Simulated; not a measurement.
# Si2H6: single-point calculation

- system: Si2H6 (Si(SiH3)H3)
- method: RKS LC-wPBE/def2-SVPD

Some settings of this run were made unusual or wrong on purpose. The geometry was changed on purpose from one at this level: PBE-D4/def2-TZVP.

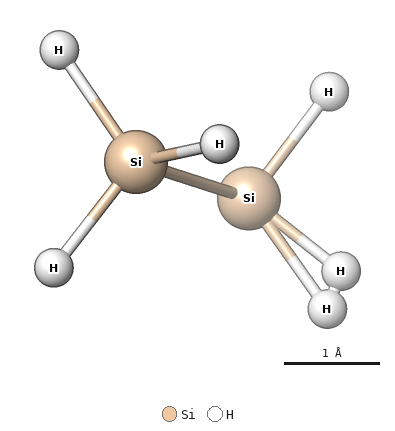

The input geometry (ball-and-stick view, seen at a tilt).

### Input
```yaml
crystal:
  periodic: [false, false, false]
  atoms:
    - {symbol: Si, position_ang: [-0.003259, 0.007443, -1.125888]}
    - {symbol: Si, position_ang: [0.003262, -0.007453, 1.125886]}
    - {symbol: H, position_ang: [0.750964, 1.110717, 1.630682]}
    - {symbol: H, position_ang: [-1.039646, 0.374774, 1.679885]}
    - {symbol: H, position_ang: [-1.339646, 0.074774, 1.629885]}
    - {symbol: H, position_ang: [1.341012, -0.049631, -1.629727]}
    - {symbol: H, position_ang: [-0.625246, 1.206335, -1.615758]}
    - {symbol: H, position_ang: [-0.729872, -1.124468, -1.630849]}
basis:
  gaussian: {orbitals: def2-SVPD}
hamiltonian: {xc: {name: LC-wPBE}}
output: {forces: true}
```

Launched with:
```bash
dft run in.yaml --threads 2 --pin off --events-out ev --progress --plain --max-ram 4352MiB
```

### Log
```
Functional definition: LC-wPBE
  name "LC-wPBE"
  cite "Vydrov & Scuseria, J. Chem. Phys. 125, 234109 (2006) doi:10.1063/1.2409292"
  cite "Heyd & Scuseria, J. Chem. Phys. 120, 7274 (2004) doi:10.1063/1.1668634"
  cite "Ernzerhof & Perdew, J. Chem. Phys. 109, 3313 (1998) doi:10.1063/1.476928"
  cite "Perdew, Burke & Ernzerhof, Phys. Rev. Lett. 77, 3865 (1996) doi:10.1103/PhysRevLett.77.3865"
  parent pbe
  parameter omega = 0.4/bohr
  exchange = pbe_x_sr(omega) + exact_x_lr(omega)
  correlation = pbe_c
840 factors; their error is unknown
512 factors; integrals over basis functions are off by at most 9.2e-6 eV
mean field evaluation 1: about -15831.4568 eV, gradient 1.2e1 eV
mean field evaluation 2: about -15832.0913 eV, gradient 2.6e0 eV
mean field evaluation 4: about -15832.1363 eV, gradient 2.0e-1 eV
mean field evaluation 8: about -15832.1243 eV, gradient 2.2e-2 eV
mean field evaluation 16: about -15832.1243 eV, gradient 7.5e-5 eV
mean field -15832.12430131 eV, -581.8198366738 hartree, gradient 7.5e-5 eV, S^2 0.000000; 0 other end points of the search recorded, 0 dependent functions left out
the calculation of the forces begins
reference -15832.12430132 eV, -581.8198366741 hartree; 17, 17 occupied and 79, 79 virtual orbitals, 840 factors
Total energy: -15832.12430132 eV, -581.8198366741 hartree
Atom 0 at    -0.003259     0.007443    -1.125888 Å, force    -0.956952     0.649098     0.344979 eV/Å
Atom 1 at     0.003262    -0.007453     1.125886 Å, force    10.161600    -5.655376    -3.565033 eV/Å
Atom 2 at     0.750964     1.110717     1.630682 Å, force    -0.188210     1.177750     0.536931 eV/Å
Atom 3 at    -1.039646     0.374774     1.679885 Å, force    22.256354    33.429373     8.279224 eV/Å
Atom 4 at    -1.339646     0.074774     1.629885 Å, force   -31.380707   -29.572506    -4.323809 eV/Å
Atom 5 at     1.341012    -0.049631    -1.629727 Å, force     1.106007    -0.065832    -0.070975 eV/Å
Atom 6 at    -0.625246     1.206335    -1.615758 Å, force    -0.456069     0.926324    -0.823387 eV/Å
Atom 7 at    -0.729872    -1.124468    -1.630849 Å, force    -0.542023    -0.888831    -0.377929 eV/Å
Dipole moment:    -0.389010     0.243912     0.075240 e Å
```

### Outcome

| quantity | value |
| --- | --- |
| outcome | converged |
| total energy | −15832.1243 eV |
| SCF solution under orbital rotations | stable |
| largest force (length of the vector) | 43.336 eV/Å |
| dipole moment | 2.23 D |
| hardware | 2 threads of Intel Xeon @ 2.90GHz, 163 GiB of memory available, shared host |
| wall time | 1.6 s (CPU time 2.8 s) |
| peak memory | 0.19 GiB |

### What went wrong

This input holds a deliberate fault: two atoms are placed far too close. The run converged all the same; its numbers are those of the faulty input and shouldn't be used.
